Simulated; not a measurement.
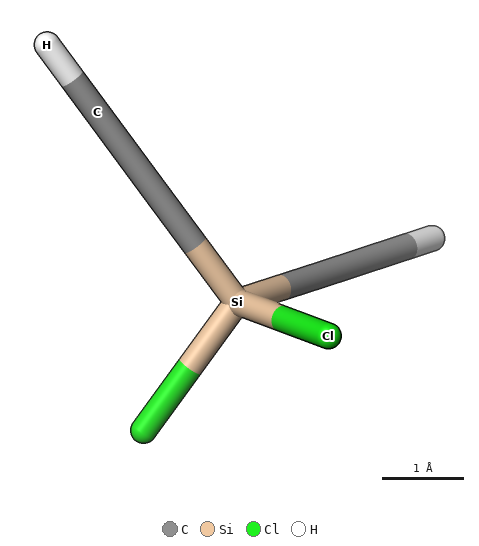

Figure 1. The structure as given in the input (stick view, seen at a tilt). Bond lengths as drawn: Cl–Si 2.03 Å, C–C 1.20 Å, C–H 1.07 Å and C–Si 1.80 Å.

**Molecular dynamics of C₄H₂Cl₂Si (part 1 of 2)**

The run: molecular dynamics of C₄H₂Cl₂Si. Method and program: RKS BLYP/6-31G*.

The geometry comes from this level: PBE0-D4/def2-TZVP. Figures and captions count atoms from 1; the log counts them from 0 in places.

**Input file**
```yaml
crystal:
  periodic: [false, false, false]
  atoms:
    - {symbol: C, position_ang: [0.589281, -2.517791, 0.436314]}
    - {symbol: C, position_ang: [0.420593, -1.439249, -0.073481]}
    - {symbol: Si, position_ang: [0.166017, 0.178620, -0.830623]}
    - {symbol: Cl, position_ang: [-1.174220, 0.004024, -2.349152]}
    - {symbol: Cl, position_ang: [1.932726, 0.855331, -1.574562]}
    - {symbol: C, position_ang: [-0.459783, 1.359477, 0.381617]}
    - {symbol: C, position_ang: [-0.877512, 2.145040, 1.194017]}
    - {symbol: H, position_ang: [0.738904, -3.472786, 0.886521]}
    - {symbol: H, position_ang: [-1.247406, 2.841036, 1.912249]}
basis:
  gaussian: {orbitals: "6-31G*"}
hamiltonian: {xc: {name: BLYP}}
md: {timestep: 1 fs, n_steps: 30, ensemble: nvt_langevin, temperature: 300, initial_velocities: maxwell_boltzmann, friction: 0.01, seed: 140}
```

Run on 4 threads of Arm Neoverse V1, 23 GiB of memory available, shared host.

Run as:
```bash
dft run in.yaml --threads 4 --pin off --events-out ev --progress --plain --max-ram 10444MiB
```

**The program's output**
```
Functional definition: BLYP
  name "BLYP"
  cite "Becke, Phys. Rev. A 38, 3098 (1988) doi:10.1103/PhysRevA.38.3098"
  cite "Lee, Yang & Parr, Phys. Rev. B 37, 785 (1988) doi:10.1103/PhysRevB.37.785"
  parameter beta = 0.0042
  parameter a = 0.04918
  parameter b = 0.132
  parameter c = 0.2533
  parameter d = 0.349
  exchange = b88_x(beta = beta)
  correlation = lyp_c(a = a, b = b, c = c, d = d)
1384 factors; their error is unknown
mean field evaluation 1: about -37089.6216 eV, gradient 6.1e1 eV
mean field evaluation 2: about -37080.1901 eV, gradient 8.3e1 eV
mean field evaluation 4: about -37099.1133 eV, gradient 1.2e1 eV
mean field evaluation 8: about -37099.4727 eV, gradient 1.8e-1 eV
mean field evaluation 16: about -37099.3945 eV, gradient 9.6e-5 eV
mean field -37099.39448862 eV, -1363.3776005842 hartree, gradient 4.4e-5 eV, S^2 0.000000; 0 other end points of the search recorded, 0 dependent functions left out
the calculation of the forces begins
reference -37099.39485470 eV, -1363.3776140373 hartree; 37, 37 occupied and 84, 84 virtual orbitals, 1384 factors
md step     0: t =     0.00 fs  T =   266.7 K  F+E_penalty+E_count = -37099.39448862 eV  E_kin = 0.310224 eV  (28 SCF iters)
these checks for a lower state are left out or cut short: starts, cluster_reference, orbital_swaps, neighbouring_geometries, increment
1384 factors; their error is unknown
mean field -37099.36519408 eV, -1363.3765240296 hartree, gradient 1.2e-5 eV, S^2 0.000000; 0 other end points of the search recorded, 0 dependent functions left out
the calculation of the forces begins
reference -37099.36555945 eV, -1363.3765374565 hartree; 37, 37 occupied and 84, 84 virtual orbitals, 1384 factors
md step     1: t =     1.00 fs  T =   254.9 K  F+E_penalty+E_count = -37099.36519408 eV  E_kin = 0.296530 eV  (31 SCF iters)
[... from here on the SCF iterations and repeated set-up lines of each step are left out, up to the last step ...]
md step     2: t =     2.00 fs  T =   201.5 K  F+E_penalty+E_count = -37099.32269299 eV  E_kin = 0.234373 eV  (31 SCF iters)
md step     3: t =     3.00 fs  T =   233.5 K  F+E_penalty+E_count = -37099.34963238 eV  E_kin = 0.271682 eV  (31 SCF iters)
md step     4: t =     4.00 fs  T =   251.6 K  F+E_penalty+E_count = -37099.38876255 eV  E_kin = 0.292733 eV  (31 SCF iters)
md step     5: t =     5.00 fs  T =   267.2 K  F+E_penalty+E_count = -37099.36604525 eV  E_kin = 0.310793 eV  (31 SCF iters)
md step     6: t =     6.00 fs  T =   209.3 K  F+E_penalty+E_count = -37099.30023204 eV  E_kin = 0.243503 eV  (31 SCF iters)
md step     7: t =     7.00 fs  T =   177.3 K  F+E_penalty+E_count = -37099.25580481 eV  E_kin = 0.206294 eV  (32 SCF iters)
md step     8: t =     8.00 fs  T =   208.3 K  F+E_penalty+E_count = -37099.26986484 eV  E_kin = 0.242333 eV  (31 SCF iters)
md step     9: t =     9.00 fs  T =   234.7 K  F+E_penalty+E_count = -37099.32475980 eV  E_kin = 0.273069 eV  (31 SCF iters)
md step    10: t =    10.00 fs  T =   262.4 K  F+E_penalty+E_count = -37099.34855168 eV  E_kin = 0.305285 eV  (31 SCF iters)
md step    11: t =    11.00 fs  T =   222.0 K  F+E_penalty+E_count = -37099.29975755 eV  E_kin = 0.258209 eV  (31 SCF iters)
md step    12: t =    12.00 fs  T =   185.3 K  F+E_penalty+E_count = -37099.26971011 eV  E_kin = 0.215602 eV  (32 SCF iters)
md step    13: t =    13.00 fs  T =   204.5 K  F+E_penalty+E_count = -37099.33089032 eV  E_kin = 0.237883 eV  (31 SCF iters)
md step    14: t =    14.00 fs  T =   246.4 K  F+E_penalty+E_count = -37099.37892532 eV  E_kin = 0.286611 eV  (31 SCF iters)
md step    15: t =    15.00 fs  T =   221.1 K  F+E_penalty+E_count = -37099.33459764 eV  E_kin = 0.257214 eV  (31 SCF iters)
md step    16: t =    16.00 fs  T =   173.3 K  F+E_penalty+E_count = -37099.25792072 eV  E_kin = 0.201563 eV  (31 SCF iters)
md step    17: t =    17.00 fs  T =   177.0 K  F+E_penalty+E_count = -37099.23683890 eV  E_kin = 0.205912 eV  (31 SCF iters)
md step    18: t =    18.00 fs  T =   224.8 K  F+E_penalty+E_count = -37099.29809380 eV  E_kin = 0.261492 eV  (31 SCF iters)
md step    19: t =    19.00 fs  T =   317.2 K  F+E_penalty+E_count = -37099.38094477 eV  E_kin = 0.369016 eV  (31 SCF iters)
md step    20: t =    20.00 fs  T =   296.2 K  F+E_penalty+E_count = -37099.38157479 eV  E_kin = 0.344617 eV  (31 SCF iters)
md step    21: t =    21.00 fs  T =   210.3 K  F+E_penalty+E_count = -37099.30133497 eV  E_kin = 0.244610 eV  (32 SCF iters)
md step    22: t =    22.00 fs  T =   197.1 K  F+E_penalty+E_count = -37099.29120787 eV  E_kin = 0.229242 eV  (32 SCF iters)
md step    23: t =    23.00 fs  T =   254.1 K  F+E_penalty+E_count = -37099.37260503 eV  E_kin = 0.295576 eV  (33 SCF iters)
md step    24: t =    24.00 fs  T =   274.3 K  F+E_penalty+E_count = -37099.39830827 eV  E_kin = 0.319153 eV  (32 SCF iters)
md step    25: t =    25.00 fs  T =   237.2 K  F+E_penalty+E_count = -37099.33146824 eV  E_kin = 0.275892 eV  (32 SCF iters)
md step    26: t =    26.00 fs  T =   200.4 K  F+E_penalty+E_count = -37099.26216359 eV  E_kin = 0.233165 eV  (31 SCF iters)
md step    27: t =    27.00 fs  T =   218.8 K  F+E_penalty+E_count = -37099.27180696 eV  E_kin = 0.254565 eV  (33 SCF iters)
md step    28: t =    28.00 fs  T =   282.6 K  F+E_penalty+E_count = -37099.34711240 eV  E_kin = 0.328781 eV  (32 SCF iters)
md step    29: t =    29.00 fs  T =   310.2 K  F+E_penalty+E_count = -37099.39524108 eV  E_kin = 0.360907 eV  (31 SCF iters)
these checks for a lower state are left out or cut short: starts, cluster_reference, orbital_swaps, neighbouring_geometries, increment
1384 factors; their error is unknown
mean field -37099.33719894 eV, -1363.3754952271 hartree, gradient 1.4e-5 eV, S^2 0.000000; 0 other end points of the search recorded, 0 dependent functions left out
the calculation of the forces begins
reference -37099.33757142 eV, -1363.3755089155 hartree; 37, 37 occupied and 84, 84 virtual orbitals, 1384 factors
1384 factors; their error is unknown
mean field evaluation 256: about -37098.7965 eV, gradient 1.6e1 eV
mean field -37099.33719894 eV, -1363.3754952271 hartree, gradient 1.4e-5 eV, S^2 0.000000; 1 other end points of the search recorded, 0 dependent functions left out
the calculation of the forces begins
reference -37099.33757142 eV, -1363.3755089155 hartree; 37, 37 occupied and 84, 84 virtual orbitals, 1384 factors
md step    30: t =    30.00 fs  T =   222.1 K  F+E_penalty+E_count = -37099.33719894 eV  E_kin = 0.258420 eV  (31 SCF iters)
```

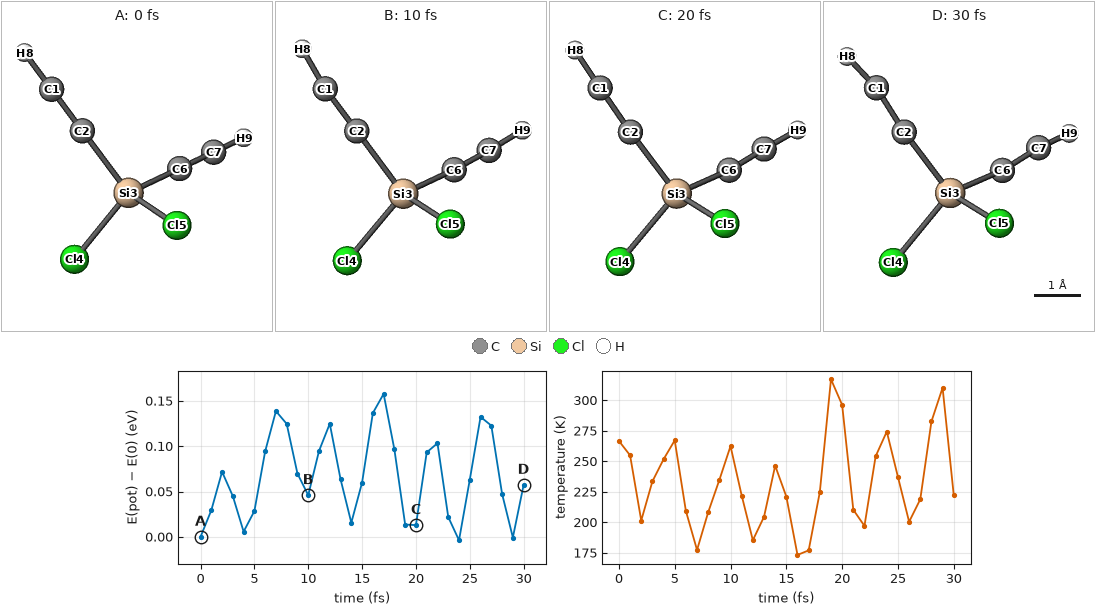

Figure 2. Frames of the molecular dynamics (ball-and-stick, seen at a tilt) above the curves, on which the letters mark them. The trajectory kept here has 31 frames over 30 fs. The temperature starts at 267 K, ranges from 173 to 317 K and averages 239 K over the second half. The potential energy ends 0.057 eV above its first value. After an unweighted best fit of the last frame on the first, the root-mean-square displacement is 0.08 Å.

```
Total energy: -37099.33757142 eV, -1363.3755089155 hartree
Atom 0 at     0.624346    -2.555938     0.377784 Å, force    -0.175506     0.926507    -0.531747 eV/Å
Atom 1 at     0.447093    -1.487475    -0.169432 Å, force    -0.480024     1.192842    -0.164909 eV/Å
Atom 2 at     0.128829     0.180951    -0.813153 Å, force     0.406868     0.075991    -0.366063 eV/Å
Atom 3 at    -1.186278     0.044665    -2.452823 Å, force     0.231007     0.085316     0.332190 eV/Å
Atom 4 at     2.031150     0.833496    -1.475872 Å, force    -0.455684     0.072271     0.048509 eV/Å
Atom 5 at    -0.526099     1.356388     0.419921 Å, force     0.192049    -0.266810     0.086332 eV/Å
Atom 6 at    -0.843578     2.056675     1.375908 Å, force     0.126243    -0.463303    -0.888209 eV/Å
Atom 7 at     0.769762    -3.531968     0.651345 Å, force     0.362892    -2.085951     0.844986 eV/Å
Atom 8 at    -1.195948     2.724961     2.112340 Å, force    -0.207846     0.463138     0.638911 eV/Å
Dipole moment:    -0.161993    -0.120589     0.570655 e Å
```

**Trajectory as extended XYZ (Å, eV, eV/Å), 31 frames, from step=0 to step=30**
```
9
Properties=species:S:1:pos:R:3:forces:R:3 step=0 time_fs=0.0 energy=-37099.39449 temperature=266.7
C     0.5893   -2.5178    0.4363    0.2397  -1.5377   0.7293
C     0.4206   -1.4392   -0.0735   -0.2320   1.5001  -0.7187
Si    0.1660    0.1786   -0.8306   -0.1411  -0.1662   0.7483
Cl   -1.1742    0.0040   -2.3492   -0.6620  -0.0860  -0.7521
Cl    1.9327    0.8553   -1.5746    0.8735   0.3348  -0.3693
C    -0.4598    1.3595    0.3816    0.5822  -1.0880  -1.1392
C    -0.8775    2.1450    1.1940   -0.5961   1.1186   1.1606
H     0.7389   -3.4728    0.8865    0.0432  -0.2775   0.1316
H    -1.2474    2.8410    1.9122   -0.1074   0.2018   0.2095
9
Properties=species:S:1:pos:R:3:forces:R:3 step=1 time_fs=1.0 energy=-37099.36519 temperature=254.9
C     0.5937   -2.5255    0.4349   -0.1856   1.1536  -0.5299
C     0.4212   -1.4345   -0.0777   -0.0362   0.1929  -0.1090
Si    0.1676    0.1810   -0.8326   -0.3225  -0.1122   0.7717
Cl   -1.1746    0.0058   -2.3535   -0.6212  -0.0743  -0.7086
Cl    1.9317    0.8519   -1.5694    0.9835   0.3899  -0.4218
C    -0.4613    1.3610    0.3843    0.6236  -1.1754  -1.2532
C    -0.8806    2.1431    1.1983   -0.5642   1.1057   1.1855
H     0.7359   -3.4414    0.8845    0.2723  -1.7302   0.8216
H    -1.2331    2.8312    1.9302   -0.1497   0.2500   0.2437
9
Properties=species:S:1:pos:R:3:forces:R:3 step=2 time_fs=2.0 energy=-37099.32269 temperature=201.5
C     0.5984   -2.5326    0.4329   -0.4799   2.9889  -1.4101
C     0.4214   -1.4299   -0.0818    0.1367  -0.9382   0.4145
Si    0.1690    0.1835   -0.8338   -0.4879  -0.0880   0.7501
Cl   -1.1750    0.0074   -2.3579   -0.5757  -0.0615  -0.6588
Cl    1.9309    0.8484   -1.5646    1.0889   0.4422  -0.4711
C    -0.4619    1.3617    0.3858    0.5658  -1.0789  -1.1736
C    -0.8828    2.1416    1.2035   -0.4902   1.0166   1.1304
H     0.7369   -3.4268    0.8890    0.3944  -2.5034   1.2204
H    -1.2187    2.8235    1.9507   -0.1520   0.2220   0.1981
9
Properties=species:S:1:pos:R:3:forces:R:3 step=3 time_fs=3.0 energy=-37099.34963 temperature=233.5
C     0.6026   -2.5381    0.4292   -0.4982   3.0433  -1.3988
C     0.4221   -1.4264   -0.0854    0.2514  -1.6868   0.7564
Si    0.1706    0.1859   -0.8344   -0.6288  -0.1004   0.7010
Cl   -1.1755    0.0088   -2.3620   -0.5281  -0.0495  -0.6081
Cl    1.9306    0.8454   -1.5599    1.1824   0.4885  -0.5147
C    -0.4622    1.3620    0.3856    0.3939  -0.7702  -0.8614
C    -0.8846    2.1408    1.2099   -0.3366   0.7854   0.9241
H     0.7417   -3.4380    0.9051    0.2958  -1.8580   0.9010
H    -1.2046    2.8178    1.9731   -0.1317   0.1476   0.1005
9
Properties=species:S:1:pos:R:3:forces:R:3 step=4 time_fs=4.0 energy=-37099.38876 temperature=251.6
C     0.6056   -2.5420    0.4238   -0.3283   1.9086  -0.7491
C     0.4232   -1.4247   -0.0887    0.3004  -2.0300   0.9091
Si    0.1723    0.1881   -0.8350   -0.7547  -0.1564   0.6503
Cl   -1.1762    0.0102   -2.3660   -0.4757  -0.0377  -0.5546
Cl    1.9310    0.8429   -1.5552    1.2646   0.5300  -0.5533
C    -0.4629    1.3616    0.3846    0.1570  -0.3342  -0.4015
C    -0.8863    2.1405    1.2177   -0.1351   0.4647   0.6126
H     0.7484   -3.4684    0.9288    0.0696  -0.3906   0.1142
H    -1.1932    2.8141    1.9952   -0.0977   0.0456  -0.0276
9
Properties=species:S:1:pos:R:3:forces:R:3 step=5 time_fs=5.0 energy=-37099.36605 temperature=267.2
C     0.6076   -2.5444    0.4176   -0.1186   0.5645   0.0265
C     0.4246   -1.4250   -0.0914    0.2884  -2.0093   0.8936
Si    0.1737    0.1905   -0.8361   -0.8611  -0.2548   0.6244
Cl   -1.1770    0.0118   -2.3703   -0.4269  -0.0278  -0.5065
Cl    1.9316    0.8407   -1.5508    1.3377   0.5667  -0.5873
C    -0.4641    1.3612    0.3828   -0.1092   0.1594   0.1360
C    -0.8876    2.1404    1.2267    0.1032   0.0726   0.2073
H     0.7564   -3.5032    0.9542   -0.1428   0.9717  -0.6549
H    -1.1826    2.8116    2.0164   -0.0706  -0.0429  -0.1391
9
Properties=species:S:1:pos:R:3:forces:R:3 step=6 time_fs=6.0 energy=-37099.30023 temperature=209.3
C     0.6091   -2.5466    0.4114    0.0417  -0.4023   0.6057
C     0.4257   -1.4267   -0.0933    0.2491  -1.8096   0.7954
Si    0.1753    0.1926   -0.8375   -0.9617  -0.3689   0.6212
Cl   -1.1777    0.0134   -2.3746   -0.3782  -0.0191  -0.4595
Cl    1.9328    0.8388   -1.5467    1.4010   0.5974  -0.6160
C    -0.4655    1.3612    0.3811   -0.3787   0.6606   0.6968
C    -0.8893    2.1410    1.2364    0.3826  -0.4018  -0.3030
H     0.7645   -3.5295    0.9750   -0.2814   1.8115  -1.1616
H    -1.1703    2.8079    2.0366   -0.0744  -0.0677  -0.1789
9
Properties=species:S:1:pos:R:3:forces:R:3 step=7 time_fs=7.0 energy=-37099.25581 temperature=177.3
C     0.6101   -2.5492    0.4061    0.1221  -0.8463   0.8918
C     0.4266   -1.4298   -0.0944    0.2026  -1.5498   0.6709
Si    0.1765    0.1945   -0.8388   -1.0396  -0.4844   0.6256
Cl   -1.1786    0.0147   -2.3788   -0.3300  -0.0117  -0.4135
Cl    1.9346    0.8374   -1.5431    1.4378   0.6161  -0.6324
C    -0.4672    1.3616    0.3794   -0.6340   1.1342   1.2449
C    -0.8917    2.1417    1.2464    0.6804  -0.9166  -0.8803
H     0.7692   -3.5390    0.9855   -0.3341   2.0918  -1.3604
H    -1.1567    2.8032    2.0550   -0.1052  -0.0332  -0.1465
9
Properties=species:S:1:pos:R:3:forces:R:3 step=8 time_fs=8.0 energy=-37099.26987 temperature=208.3
C     0.6117   -2.5524    0.4020    0.1072  -0.7285   0.8567
C     0.4269   -1.4337   -0.0951    0.1616  -1.3009   0.5519
Si    0.1770    0.1960   -0.8404   -1.0948  -0.5776   0.6497
Cl   -1.1797    0.0158   -2.3831   -0.2857  -0.0058  -0.3716
Cl    1.9367    0.8366   -1.5399    1.4450   0.6223  -0.6357
C    -0.4700    1.3631    0.3781   -0.8155   1.4692   1.6611
C    -0.8941    2.1416    1.2567    0.9067  -1.2920  -1.3234
H     0.7706   -3.5272    0.9841   -0.2984   1.8359  -1.2501
H    -1.1426    2.7993    2.0733   -0.1262  -0.0226  -0.1386
9
Properties=species:S:1:pos:R:3:forces:R:3 step=9 time_fs=9.0 energy=-37099.32476 temperature=234.7
C     0.6138   -2.5561    0.3992   -0.0145   0.0104   0.4428
C     0.4271   -1.4386   -0.0955    0.1231  -1.0596   0.4374
Si    0.1770    0.1970   -0.8418   -1.1526  -0.6387   0.7010
Cl   -1.1812    0.0166   -2.3880   -0.2363   0.0011  -0.3207
Cl    1.9389    0.8359   -1.5371    1.4332   0.6213  -0.6304
C    -0.4735    1.3659    0.3788   -0.8727   1.5760   1.8277
C    -0.8959    2.1412    1.2662    1.0140  -1.4468  -1.5239
H     0.7685   -3.4966    0.9700   -0.1601   0.9770  -0.7701
H    -1.1306    2.7972    2.0894   -0.1340  -0.0408  -0.1637
9
Properties=species:S:1:pos:R:3:forces:R:3 step=10 time_fs=10.0 energy=-37099.34855 temperature=262.4
C     0.6155   -2.5601    0.3973   -0.2480   1.4014  -0.3861
C     0.4271   -1.4441   -0.0962    0.0868  -0.8383   0.3377
Si    0.1765    0.1978   -0.8427   -1.1978  -0.6563   0.7651
Cl   -1.1828    0.0171   -2.3928   -0.1842   0.0099  -0.2628
Cl    1.9419    0.8352   -1.5342    1.3920   0.6098  -0.6128
C    -0.4777    1.3701    0.3818   -0.7981   1.4408   1.7138
C    -0.8970    2.1411    1.2738    1.0071  -1.4159  -1.5015
H     0.7632   -3.4569    0.9472    0.0868  -0.5147   0.1132
H    -1.1226    2.7930    2.1027   -0.1445  -0.0368  -0.1665
```

Time and hardware: the run behind this (9 atoms in its input) needed 46 s of wall time on 4 threads of Arm Neoverse V1. The machine was shared with other jobs. The program was a development build.
